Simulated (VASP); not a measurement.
## Dielectric calculation, with input and output: In$_{2}$O$_{3}$ (part 1 of 2)

In$_{2}$O$_{3}$ (R-3c, 10 atoms in the cell), computed with Kohn-Sham DFT of a periodic cell, PBE, VASP PAW PBE potentials, recommended, no spin polarisation (VASP 6.6.1).

The structure derives from an entry of the Crystallography Open Database. It belongs to a series of runs on one base structure; here: grid = ENCUT=250 k=4x4x4 EDIFF=1e-08 PREC=Accurate LREAL=False SIGMA=0.01.

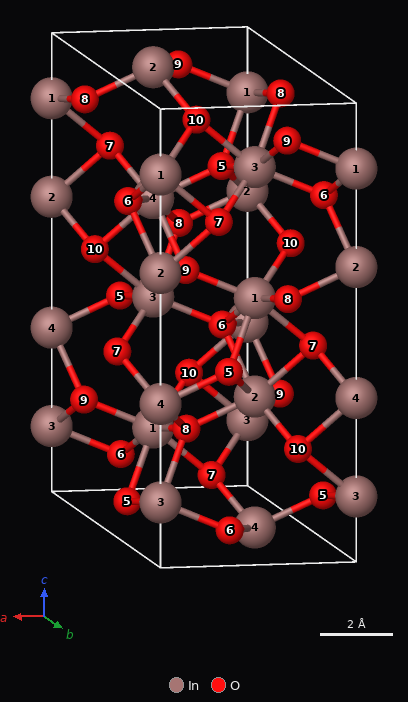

Figure 1. The input geometry (ball-and-stick view of the cell 3 times as large as that of the calculation, set on its symmetry axes, seen at an oblique angle; atoms are numbered from 1 in the order of the input). Near neighbours in the crystal (not all of them lie inside the picture): In has 6 O at 2.12 to 2.26 Å; O has 4 In at 2.12 to 2.26 Å.

## INCAR
```
SYSTEM = In2O3
PREC     = Accurate       ! precision mode
ENCUT    = 250            ! plane-wave cutoff, eV
EDIFF    = 1E-8           ! SCF threshold, eV
ISMEAR   = 0              ! smearing method
SIGMA    = 0.01           ! smearing width, eV
LREAL    = .FALSE.        ! projectors in reciprocal space
LASPH    = .TRUE.         ! aspherical terms in the spheres
NELM     = 100            ! most SCF steps
ALGO     = Normal         ! electronic algorithm
ISIF     = 2              ! what is computed and relaxed
LWAVE    = .FALSE.        ! write WAVECAR
LCHARG   = .FALSE.        ! write CHGCAR
GGA      = PE             ! functional
LEPSILON = .TRUE.         ! dielectric tensor by DFPT
```

## KPOINTS
```
Automatic mesh
0
G
  4 4 4
  0 0 0
```

## POSCAR
```
In2O3
1.0
    2.7435000000      1.5839604635      4.8366666667
   -2.7435000000      1.5839604635      4.8366666667
    0.0000000000     -3.1679209270      4.8366666667
In O
4 6
Direct
    0.8573100000      0.8573100000      0.8573100000
    0.6426900000      0.6426900000      0.6426900000
    0.1426900000      0.1426900000      0.1426900000
    0.3573100000      0.3573100000      0.3573100000
    0.0480000000      0.7500000000      0.4520000000
    0.7500000000      0.4520000000      0.0480000000
    0.4520000000      0.0480000000      0.7500000000
    0.9520000000      0.2500000000      0.5480000000
    0.2500000000      0.5480000000      0.9520000000
    0.5480000000      0.9520000000      0.2500000000
```

Machine: 1 thread of Intel Xeon (Emerald Rapids), 450 GiB of memory available, shared host.

Command:
```bash
cat potpaw_PBE.64/In_d/POTCAR potpaw_PBE.64/O/POTCAR > POTCAR
mpirun -np 1 vasp_std > vasp.out
```

## OSZICAR
```
N       E                     dE             d eps       ncg     rms          rms(c)
DAV:   1     0.915900833606E+03    0.91590E+03   -0.27671E+04  1376   0.144E+03
DAV:   2     0.798420973439E+02   -0.83606E+03   -0.81198E+03  1484   0.451E+02
DAV:   3    -0.557655506431E+02   -0.13561E+03   -0.13370E+03  1516   0.198E+02
DAV:   4    -0.627659492622E+02   -0.70004E+01   -0.69368E+01  1704   0.471E+01
DAV:   5    -0.629850742685E+02   -0.21913E+00   -0.21880E+00  1704   0.713E+00    0.194E+01
DAV:   6    -0.574500529980E+02    0.55350E+01   -0.15019E+01  1952   0.395E+01    0.140E+01
DAV:   7    -0.571641786883E+02    0.28587E+00   -0.15388E+00  1728   0.603E+00    0.470E+00
DAV:   8    -0.570566295367E+02    0.10755E+00   -0.11225E-01  1824   0.246E+00    0.217E+00
DAV:   9    -0.570369154865E+02    0.19714E-01   -0.30166E-02  1944   0.181E+00    0.425E-01
DAV:  10    -0.570379039869E+02   -0.98850E-03   -0.43661E-03  1816   0.512E-01    0.249E-01
[... 152 further cycles ...]
RMM:  10    -0.150895386854E+01    0.36334E-04    0.45065E-07  2436   0.325E-03    0.103E-03
RMM:  11    -0.150894358830E+01    0.10280E-04    0.17723E-06  2491   0.139E-03    0.918E-04
RMM:  12    -0.150893385567E+01    0.97326E-05   -0.90857E-07  2455   0.824E-04    0.142E-03
RMM:  13    -0.150893337393E+01    0.48175E-06   -0.13089E-06  2495   0.640E-04    0.113E-03
RMM:  14    -0.150893294715E+01    0.42677E-06   -0.26155E-06  2378   0.470E-04    0.639E-04
RMM:  15    -0.150893270837E+01    0.23878E-06   -0.24579E-07  2097   0.432E-04    0.306E-04
RMM:  16    -0.150893237354E+01    0.33483E-06   -0.14543E-06  1945   0.410E-04    0.201E-04
RMM:  17    -0.150893211824E+01    0.25530E-06   -0.65820E-07  1932   0.404E-04    0.260E-05
RMM:  18    -0.150893206478E+01    0.53464E-07   -0.42951E-07  1884   0.400E-04    0.214E-05
RMM:  19    -0.150893202660E+01    0.38182E-07   -0.50966E-07  1878   0.398E-04    0.694E-06
```

## Parts of OUTCAR
```
SYSTEM = In2O3
   PREC = Accurate
   ENCUT = 250
   EDIFF = 1E-8
   ISMEAR = 0
   LREAL = .FALSE.
   LASPH = .TRUE.
   NELM = 100
   ISIF = 2
   GGA = PE
   LEPSILON = .TRUE.

 Found     13 irreducible k-points:

 Following reciprocal coordinates:
            Coordinates               Weight
  0.000000  0.000000  0.000000      1.000000
  0.250000 -0.000000 -0.000000      6.000000
  0.500000 -0.000000 -0.000000      3.000000
  0.250000  0.250000 -0.000000      6.000000
  0.500000  0.250000  0.000000     12.000000
 -0.250000  0.250000  0.000000      6.000000
   k-points           NKPTS =     13   k-points in BZ     NKDIM =     13   number of bands    NBANDS=     52
   number of dos      NEDOS =    301   number of ions     NIONS =     10
   total plane-waves  NPLWV =  27000
   dimension x,y,z NGX =    30 NGY =   30 NGZ =   30
   dimension x,y,z NGXF=    60 NGYF=   60 NGZF=   60
   ions per type =               4   6
   NGX,Y,Z   is equivalent  to a cutoff of   8.63,  8.63,  8.63 a.u.
   NGXF,Y,Z  is equivalent  to a cutoff of  17.25, 17.25, 17.25 a.u.
 SYSTEM =  In2O3
   PREC   = accura    normal or accurate (medium, high low for compatibility)
   ISTART =      0    job   : 0-new  1-cont  2-samecut
   ICHARG =      2    charge: 1-file 2-atom 10-const
   ISPIN  =      1    spin polarized calculation?
   LNONCOLLINEAR =      F non collinear calculations
   LSORBIT =      F    spin-orbit coupling
   LASPH  =      T    aspherical Exc in radial PAW
   ENCUT  =  250.0 eV  18.37 Ry    4.29 a.u.   7.45  7.45  7.45*2*pi/ulx,y,z
   NELM   =    100;   NELMIN=  2; NELMDL= -5     # of ELM steps
   EDIFF  = 0.1E-07   stopping-criterion for ELM
   LREAL  =      F    real-space projection
   EDIFFG = 0.1E-06   stopping-criterion for IOM
   NSW    =      0    number of steps for IOM
   IBRION =     -1    ionic relax: 0-MD 1-quasi-New 2-CG
   NFREE  =      0    steps in history (QN), initial steepest desc. (CG)
   ISIF   =      2    stress and relaxation
   ISYM   =      2    0-nonsym 1-usesym 2-fastsym
   POTIM  = 0.5000    time-step for ionic-motion
   TEBEG  =    0.0;   TEEND  =   0.0 temperature during run
   PSTRESS=    0.0 pullay stress
   NELECT =      88.0000    total number of electrons
   NUPDOWN=      -1.0000    fix difference up-down
   EMIN   =  10.00;   EMAX   =-10.00  energy-range for DOS
   EFERMI =   0.00;   METHOD = LEGACY
   ISMEAR =     0;   SIGMA  =   0.01  broadening in eV -4-tet -1-fermi 0-gaus
   EFERMI_NEDOS =   21; number of points for ismear=-14 and -15
   IALGO  =     38    algorithm
   IMIX   =      4    mixing-type and parameters
     AMIX     =   0.40;   BMIX     =  1.00
     AMIX_MAG =   1.60;   BMIX_MAG =  1.00
  volume/ion in A,a.u.               =      12.61        85.10
  Fermi-wavevector in a.u.,A,eV,Ry     =   1.452068  2.744010 28.687886  2.108500
  Thomas-Fermi vector in A             =   2.569492
   LORBIT       =      0    0 simple, 1 ext, 2 COOP (PROOUT), +10 PAW based schemes
   GGA     = PE    functional components
   LHFCALC =     F    Hartree Fock is set to
   AEXX    =    0.0000 exact exchange contribution
   IVDW    =     0    specifies the selected vdW correction
   LEPSILON=     T    determine dielectric tensor
   LRPA    =     F    only Hartree local field effects (RPA)
 non-spin polarized calculation
 Gauss-broadening in eV      SIGMA  =   0.01
  energy-cutoff  :      250.00
  volume of cell :      126.11
 maximum number of plane-waves:      1142
 NGX is ok and might be reduce to    30
   NGX = 15   NGY = 15   NGZ = 15

--------------------------------------- Ionic step        1  -------------------------------------------

 number of electron      87.9999842 magnetization

 E-fermi :   5.6382     XC(G=0): -11.2286     alpha+bet :-14.2839

 val. band max:        5.5840320506   @ k =   0.2500  -0.0000  -0.0000
 cond. band min:       6.7285556384   @ k =   0.0000   0.0000   0.0000
 fundamental gap:      1.1445235879
 Fermi energy:         5.6381715351

 k-point     1 :       0.0000    0.0000    0.0000
  band No.  band energies     occupation
      1     -12.4329      2.00000
      2     -11.5478      2.00000
      3     -11.5478      2.00000
      4     -11.3726      2.00000
      5     -11.3726      2.00000
      6     -11.2905      2.00000
      7      -6.6367      2.00000
      8      -6.6367      2.00000
      9      -6.4802      2.00000
     10      -6.4802      2.00000
     11      -6.4683      2.00000
     12      -6.3441      2.00000
     13      -6.3096      2.00000
     14      -6.3096      2.00000
     15      -6.2642      2.00000
     16      -6.2642      2.00000
     17      -6.2074      2.00000
     18      -6.2074      2.00000
     19      -6.1309      2.00000
     20      -6.0840      2.00000
     21      -6.0840      2.00000
     22      -6.0822      2.00000
     23      -5.8343      2.00000
     24      -5.8343      2.00000
     25      -5.1734      2.00000
     26      -5.1734      2.00000
     27      -0.0897      2.00000
     28       0.2623      2.00000
     29       1.4909      2.00000
     30       1.4909      2.00000
     31       2.2585      2.00000
     32       2.5007      2.00000
     33       2.8621      2.00000
     34       2.8621      2.00000
     35       3.0441      2.00000
     36       4.7281      2.00000
     37       4.7281      2.00000
     38       5.0740      2.00000
     39       5.1798      2.00000
     40       5.1798      2.00000
     41       5.3177      2.00000
     42       5.3177      2.00000
     43       5.5080      2.00000
     44       5.5080      2.00000
     45       6.7286      0.00000
     46      11.2074      0.00000
     47      12.0022      0.00000
     48      13.1148      0.00000
     49      14.8357      0.00000
     50      14.8357      0.00000
     51      14.9355      0.00000
     52      15.3263      0.00000

 k-point     2 :       0.2500   -0.0000   -0.0000
  band No.  band energies     occupation
      1     -12.2670      2.00000
      2     -11.5335      2.00000
      3     -11.5161      2.00000
      4     -11.5081      2.00000
      5     -11.3986      2.00000
      6     -11.3423      2.00000
      7      -6.6031      2.00000
      8      -6.5719      2.00000
      9      -6.5078      2.00000
     10      -6.4846      2.00000
     11      -6.4386      2.00000
     12      -6.3647      2.00000
     13      -6.3085      2.00000
     14      -6.2916      2.00000
     15      -6.2877      2.00000
     16      -6.2825      2.00000
     17      -6.2227      2.00000
     18      -6.2066      2.00000
     19      -6.1348      2.00000
     20      -6.0933      2.00000
     21      -6.0799      2.00000
     22      -5.9622      2.00000
     23      -5.8794      2.00000
     24      -5.8007      2.00000
     25      -5.3969      2.00000
     26      -5.2610      2.00000
     27       0.1640      2.00000
     28       0.2986      2.00000
     29       0.9454      2.00000
     30       1.9815      2.00000
     31       2.1737      2.00000
     32       2.7787      2.00000
     33       3.2104      2.00000
     34       3.3686      2.00000
     35       3.7383      2.00000
     36       3.7555      2.00000
     37       4.4216      2.00000
     38       4.4621      2.00000
     39       4.9773      2.00000
     40       5.0295      2.00000
     41       5.1561      2.00000
     42       5.1923      2.00000
     43       5.4278      2.00000
     44       5.5840      2.00000
     45       8.3838      0.00000
     46      11.6989      0.00000
     47      11.7837      0.00000
     48      12.4547      0.00000
     49      13.4476      0.00000
     50      14.2379      0.00000
     51      15.2419      0.00000
     52      15.6825      0.00000

 k-point     3 :       0.5000   -0.0000   -0.0000
  band No.  band energies     occupation
      1     -11.8808      2.00000
      2     -11.8808      2.00000
      3     -11.4753      2.00000
      4     -11.4753      2.00000
      5     -11.4330      2.00000
      6     -11.4330      2.00000
      7      -6.5706      2.00000
      8      -6.5706      2.00000
      9      -6.4398      2.00000
     10      -6.4398      2.00000
     11      -6.3904      2.00000
     12      -6.3904      2.00000
     13      -6.3739      2.00000
     14      -6.3739      2.00000
     15      -6.2654      2.00000
     16      -6.2654      2.00000
     17      -6.2112      2.00000
     18      -6.2112      2.00000
     19      -6.0865      2.00000
     20      -6.0865      2.00000
     21      -6.0770      2.00000
     22      -6.0770      2.00000
     23      -5.7250      2.00000
     24      -5.7250      2.00000
     25      -5.5360      2.00000
     26      -5.5360      2.00000
     27       0.4583      2.00000
     28       0.4583      2.00000
     29       1.2197      2.00000
     30       1.2197      2.00000
     31       2.7087      2.00000
     32       2.7087      2.00000
     33       3.2623      2.00000
     34       3.2623      2.00000
     35       4.0535      2.00000
     36       4.0535      2.00000
     37       4.6129      2.00000
     38       4.6129      2.00000
     39       4.6597      2.00000
     40       4.6597      2.00000
     41       4.7859      2.00000
     42       4.7859      2.00000
     43       5.5557      2.00000
     44       5.5557      2.00000
     45      10.5679      0.00000
     46      10.5679      0.00000
     47      11.5922      0.00000
     48      11.5922      0.00000
     49      14.1301      0.00000
     50      14.1301      0.00000
     51      14.9365      0.00000
     52      14.9365      0.00000
```
